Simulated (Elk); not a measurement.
# ThMn2Si2: which magnetic order is lowest, part 2 of 3

Wanted: the moments of ThMn2Si2 and the energy of each order that was tried.

Elk 11.2.3 (patched build); revPBE; all-electron APW+lo, Dirac cores, scalar-relativistic bands.

So far, largest spin moment in the muffin-tin sphere (μB): step 2 (run 1 (ferro ++)) 1.98.

### Step 3. Order 2, typed as antiferro +-

Another pattern of signs weighs the neighbour shells otherwise.

The input, elk.in:

```
tasks
  0

xctype
  21

rgkmax
  7.0

nempty
  8

swidth
  0.001

reducebf
  0.7

epsengy
  1e-05

maxscl
  150

lmaxi
  3

spinpol
  .true.

sppath
  './'

avec
  -3.77756252313 3.77756252313 9.86909468586
  3.77756252313 -3.77756252313 9.86909468586
  3.77756252313 3.77756252313 -9.86909468586

atoms
  3
  'Th.in'
  1
  0.0000000000 0.0000000000 0.0000000000   0.000000 0.000000 0.000000
  'Mn.in'
  2
  0.7500000000 0.2500000000 0.5000000000   0.000000 0.000000 -0.525000
  0.2500000000 0.7500000000 0.5000000000   0.000000 0.000000 0.525000
  'Si.in'
  2
  0.3786000000 0.3786000000 0.0000000000   0.000000 0.000000 0.000000
  0.6214000000 0.6214000000 0.0000000000   0.000000 0.000000 0.000000

ngridk
  8 8 8
```

The run is started by

```bash
$ OMP_NUM_THREADS=8 elk
```

Numbers of over 12 decimals in the logs are rounded to 6 here.

The program printed:

```text
Warning(init1): few empty states an atom for a second variation :    8.000000000
 they are its basis, with spin, DFT+U, afieldc (12 by default), in Hartree-Fock and RDMFT; 30 and more for pressures
Warning(gndstate): the lowest level lies among the core levels :   -2.717170427      -2.899525691
 is it the species file's wish, or a core state in the basis a second time?
Warning(gndstate): core states of species 3 leak from the muffin-tin :   0.1729502719E-02

--- INFO.OUT ---
┌─────────────────────────┐
│ Elk code version 11.2.3 │
└─────────────────────────┘

All units are atomic (Hartree, Bohr, etc.)

┌─────────────────────────────────────────────────┐
│ Ground-state run starting from atomic densities │
└─────────────────────────────────────────────────┘

Lattice vectors :
  -3.777562523       3.777562523       9.869094686
   3.777562523      -3.777562523       9.869094686
   3.777562523       3.777562523      -9.869094686

Species : 1 (Th)
 parameters loaded from : Th.in
 name : thorium
 nuclear charge    :   -90.00000000
 electronic charge :    90.00000000
 atomic mass :    422979.5809
 muffin-tin radius :    3.000000000
 number of radial points in muffin-tin :   1593
 inner part over the whole radius :   0.9908830622E-02
 number on inner part of muffin-tin    :   1147
 approximate nuclear radius :   0.1083425633E-03
 number of mesh points to nuclear radius :    604
 atomic positions (lattice), magnetic fields (Cartesian) :
  1 :   0.00000000  0.00000000  0.00000000    0.00000000  0.00000000  0.00000000

Species : 2 (Mn)
 parameters loaded from : Mn.in
 name : manganese
 nuclear charge    :   -25.00000000
 electronic charge :    25.00000000
 atomic mass :    100145.9370
 muffin-tin radius :    2.348433959
 number of radial points in muffin-tin :    993
 inner part over the whole radius :   0.9861622847E-02
 number on inner part of muffin-tin    :    699
 approximate nuclear radius :   0.7074591925E-04
 number of mesh points to nuclear radius :    330
 atomic positions (lattice), magnetic fields (Cartesian) :
  1 :  -0.25000000  0.25000000  0.50000000    0.00000000  0.00000000 -0.52500000
  2 :   0.25000000 -0.25000000  0.50000000    0.00000000  0.00000000  0.52500000

Species : 3 (Si)
 parameters loaded from : Si.in
 name : silicon
 nuclear charge    :   -14.00000000
 electronic charge :    14.00000000
 atomic mass :    51196.73458
 muffin-tin radius :    2.152731129
 number of radial points in muffin-tin :    793
 inner part over the whole radius :   0.9965004824E-02
 number on inner part of muffin-tin    :    553
 approximate nuclear radius :   0.5963282101E-04
 number of mesh points to nuclear radius :    247
 atomic positions (lattice), magnetic fields (Cartesian) :
  1 :   0.37860000  0.37860000  0.00000000    0.00000000  0.00000000  0.00000000
  2 :  -0.37860000 -0.37860000  0.00000000    0.00000000  0.00000000  0.00000000

Total number of atoms per unit cell :    5
Total muffin-tin volume :    305.1805430
 ratio of muffin-tin to unit cell volume :   0.5417466221

Spin treatment :
 spin-polarised
 global magnetic field (Cartesian) :    0.000000000       0.000000000       0.000000000
 collinear magnetisation in z-direction

Number of Bravais lattice symmetries :   16
Number of crystal symmetries         :   16
Crystal has inversion symmetry
Real symmetric eigensolver will be used

k-point grid :      8     8     8
k-point offset :    0.000000000       0.000000000       0.000000000
k-point set is reduced with full crystal symmetry group
Total number of k-points :       59

Muffin-tin radius times maximum |G+k| :    7.000000000
 using average radius
Maximum |G+k| for APW functions       :    2.916100414
Maximum (1/2)|G+k|²                   :    4.251820813
Maximum |G| for potential and density :    12.00000000
Constant for pseudocharge density :    9
 order of it for each species :   16  16  16
 order of it for pair densities of each species (exact exchange by exxq0 0: 16) :   15   9   7
Radial integration step length :    1

G-vector grid sizes :     45    45    45
Number of G-vectors :    16465

Maximum angular momentum used for
 APW functions            :    8
 outer part of muffin-tin :    6
 inner part of muffin-tin :    3

Number of empty states         :     40
Total number of valence states :    142
Total number of core states    :    108

Third-order local-orbitals added for an l without core states : T
Total number of local-orbitals :     72

Exchange-correlation functional :     21     0     0
 Revised PBE, Zhang-Yang, Phys. Rev. Lett. 80, 890 (1998)
 gradient requirement :    1
 generalised gradient approximation (GGA)

Smearing type :    3
 Fermi-Dirac
Smearing width :   0.1000000000E-02
Effective electronic temperature (K) :    315.7750248

Mixing type :    3
 Broyden mixing, J. Phys. A: Math. Gen. 17, L317 (1984)

Kohn-Sham potential initialised from atomic data

┌──────────────────────────────┐
│ Self-consistent loop started │
└──────────────────────────────┘

┌─────────────────┐
│ Loop number : 1 │
└─────────────────┘

Energies :
 Fermi                       :     0.234856
 sum of occupied eigenvalues :     -18366.662815063
 electron kinetic            :      35110.963452153
 core electron kinetic       :      34551.839624571
 Coulomb                     :     -63939.833577271
 Coulomb potential           :     -52678.958160909
 nuclear-nuclear             :     -2315.6972200643
 electron-nuclear            :     -70613.224844120
 Hartree                     :      8989.0884869137
 Madelung                    :     -37600.354496816
 xc potential                :     -798.45016363666
 xc effective B-field        :    -0.195451
 external B-field            :      0.000000
 exchange                    :     -598.27210089502
 correlation                 :     -9.050157
 electron entropic           :    -0.58527523178467E-03
 total energy                :     -29436.192968083
 (external B-field energy excluded from total)

Density of states at Fermi energy :    173.6753454
 (states/Hartree/unit cell)

Estimated indirect band gap :   0.5712991056E-03
 from k-point 23 to k-point 2
Estimated direct band gap   :   0.3419324648E-02
 at k-point 25

Charges :
 core                        :    108.0000000
 valence                     :    60.00000000
 interstitial                :    8.019396702
 muffin-tins (core leakage)
  species : 1 (Th)
   atom 1                    :    87.10906827     (  0.1970274113E-05)
  species : 2 (Mn)
   atom 1                    :    24.15578355     ( -0.2234255287E-06)
   atom 2                    :    24.15578355     ( -0.2234255287E-06)
  species : 3 (Si)
   atom 1                    :    12.27998397     (  0.1789258277E-02)
   atom 2                    :    12.27998397     (  0.1789258277E-02)
 total in muffin-tins        :    159.9806033
 total calculated charge     :    167.9960074
 total charge                :    168.0000000
 error                       :   0.3992616069E-02

Moments :
 interstitial                :   0.2690120766E-16
 muffin-tins
  species : 1 (Th)
   atom 1                    :   0.7759722940E-21
  species : 2 (Mn)
   atom 1                    :    2.265500963
   atom 2                    :   -2.265500963
  species : 3 (Si)
   atom 1                    :  -0.1337021935E-20
   atom 2                    :   0.1337021935E-20
 total in muffin-tins        :  -0.3761581923E-36
 total moment                :   0.2690120766E-16

[... earlier loops left out ...]

┌──────────────────┐
│ Loop number : 27 │
└──────────────────┘

Energies :
 Fermi                       :     0.389662
 sum of occupied eigenvalues :     -18350.167138737
 electron kinetic            :      35113.832635637
 core electron kinetic       :      34551.412192030
 Coulomb                     :     -63941.513483698
 Coulomb potential           :     -52672.074930556
 nuclear-nuclear             :     -2315.6972200643
 electron-nuclear            :     -70623.373260621
 Hartree                     :      8997.5569969877
 Madelung                    :     -37605.476018420
 xc potential                :     -791.72360768406
 xc effective B-field        :    -0.201235
 external B-field            :      0.000000
 exchange                    :     -598.17593393298
 correlation                 :     -9.056135
 electron entropic           :    -0.67301715907653E-03
 total energy                :     -29434.913589890
 (external B-field energy excluded from total)

Density of states at Fermi energy :    209.6539530
 (states/Hartree/unit cell)

Estimated indirect band gap :   0.1206012290E-03
 from k-point 29 to k-point 20
Estimated direct band gap   :   0.2885257015E-02
 at k-point 16

Charges :
 core                        :    108.0000000
 valence                     :    60.00000000
 interstitial                :    8.193663895
 muffin-tins (core leakage)
  species : 1 (Th)
   atom 1                    :    87.57927165     (  0.1837523911E-05)
  species : 2 (Mn)
   atom 1                    :    23.87505004     ( -0.2234256637E-06)
   atom 2                    :    23.87505004     ( -0.2234256637E-06)
  species : 3 (Si)
   atom 1                    :    12.23848219     (  0.1729502719E-02)
   atom 2                    :    12.23848219     (  0.1729502719E-02)
 total in muffin-tins        :    159.8063361
 total calculated charge     :    167.9961379
 total charge                :    168.0000000
 error                       :   0.3862111573E-02

Moments :
 interstitial                :  -0.2611878857E-18
 muffin-tins
  species : 1 (Th)
   atom 1                    :   0.5450601966E-21
  species : 2 (Mn)
   atom 1                    :    2.282730417
   atom 2                    :   -2.282730417
  species : 3 (Si)
   atom 1                    :  -0.5821417825E-20
   atom 2                    :   0.5821417825E-20
 total in muffin-tins        :   0.4440892099E-15
 total moment                :   0.4438280220E-15

┌──────────────────────────────┐
│ Self-consistent loop stopped │
└──────────────────────────────┘

Warning : the lowest level lies among the core levels :   -2.717170427      -2.899525691

Warning : core states of species 3 leak from the muffin-tin :   0.1729502719E-02

Wrote STATE.OUT
```

The job ended after 3.1 min (8 threads of AMD EPYC 7B13 (Zen 3), shared host; peak memory 1.1 GiB; 21 min of CPU time).

Spin moment in the muffin-tin sphere by atom:

| atom | spin moment in the muffin-tin sphere (μB) |
| --- | --- |
| Th1 | 0.00 |
| Mn2 | 2.28 |
| Mn3 | -2.28 |
| Si4 | 0.00 |
| Si5 | 0.00 |

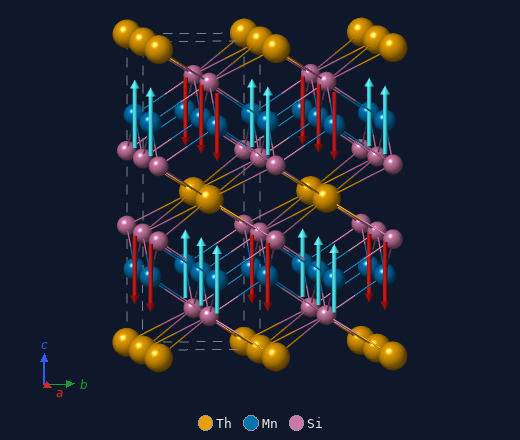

Spin moment in the muffin-tin sphere as arrows, the longest 2.28 μB. Up and down stand for the sign. Arrows give size and sign along the axis of quantisation, drawn up and down the page. The two directions have two colours. 2×2×1 conventional cells are drawn. Some periodic images of atoms are drawn too.

Numbers from this step:

```yaml
density_of_states_at_the_fermi_level: 7.705 states/eV/cell
moment_between_the_spheres: 0 μB
magnetization: 0 μB
final_state: antiferromagnetic
```

It lies 182 meV a seeded atom over the first start, and its largest moment is 2.28 μB against 1.98 μB.

### Step 4. Start 3: no spin polarisation

This run holds no moments, which gives a state to set the others against.

elk.in: that of step 3 with these lines changed.

```diff
@@ -15,5 +15,2 @@
 
-reducebf
-  0.7
-
 epsengy
@@ -26,5 +23,2 @@
   3
-
-spinpol
-  .true.
 
@@ -45,4 +39,4 @@
   2
-  0.7500000000 0.2500000000 0.5000000000   0.000000 0.000000 -0.525000
-  0.2500000000 0.7500000000 0.5000000000   0.000000 0.000000 0.525000
+  0.7500000000 0.2500000000 0.5000000000   0.000000 0.000000 0.000000
+  0.2500000000 0.7500000000 0.5000000000   0.000000 0.000000 0.000000
   'Si.in'
```

The run is started by

```bash
$ OMP_NUM_THREADS=8 elk
```

The program printed:

```text
Warning(gndstate): the lowest level lies among the core levels :   -2.722223122      -2.905110048
 is it the species file's wish, or a core state in the basis a second time?
Warning(gndstate): core states of species 3 leak from the muffin-tin :   0.1723098094E-02

--- INFO.OUT ---
┌─────────────────────────┐
│ Elk code version 11.2.3 │
└─────────────────────────┘

All units are atomic (Hartree, Bohr, etc.)

┌─────────────────────────────────────────────────┐
│ Ground-state run starting from atomic densities │
[...]
species : 3 (Si)
   atom 1                    :    12.22467886     (  0.1723098094E-02)
   atom 2                    :    12.22467886     (  0.1723098094E-02)
 total in muffin-tins        :    159.7964759
 total calculated charge     :    167.9961473
 total charge                :    168.0000000
 error                       :   0.3852729389E-02

┌──────────────────────────────┐
│ Self-consistent loop stopped │
└──────────────────────────────┘

Warning : the lowest level lies among the core levels :   -2.722223122      -2.905110048

Warning : core states of species 3 leak from the muffin-tin :   0.1723098094E-02

Wrote STATE.OUT

[key lines of the parts left out:]
total energy                :     -29434.902603341
```

Wall time 23 s (8 threads); peak memory 0.39 GiB; 2.2 min of CPU time.

Numbers from this step:

| Property | Result |
| --- | --- |
| density of states at the Fermi level | 8.224 states/eV/cell |
| final state | non-magnetic (no spin polarisation) |

It lies 331 meV a seeded atom over the first start.

### Step 5. Energies of the orders

These are free energies at a smearing of 0.0272 eV, so its entropy term is in the differences. They are divided by the number of seeded atoms, so that cells of unlike size compare.

Orders:

```csv
start,final state,typed order kept,energy over the lowest (meV a seeded atom),largest sphere moment (μB),net moment (μB a primitive cell),DOS at the Fermi level (states/eV a primitive cell),mesh matched,CPU time (s)
ferro ++,ferromagnetic,yes,0,1.977,3.841,2.561,yes,1153
antiferro +-,antiferromagnetic,yes,181.7,2.283,0,7.705,yes,1248
no spin polarisation,non-magnetic,-,331.2,0,0,8.224,yes,131.8
```

[end of part 2 of 3]

[Logs and program files are shortened in this print: banners, set-up blocks, solver, clock and traceback lines can be left out without a mark of their own.]

[Logs are printed without paths, hosts, clocks, repeated set-up lines and the standing remarks that a program may print on its own settings, such as how far it seeks lower states.]

[Hosts, paths, dates, database ids (printed as entryN), source tags and the programs' standing remarks are cut or masked in the printed files.]

[Where a cell is said to come from a database of computed structures, the database is the Materials Project.]
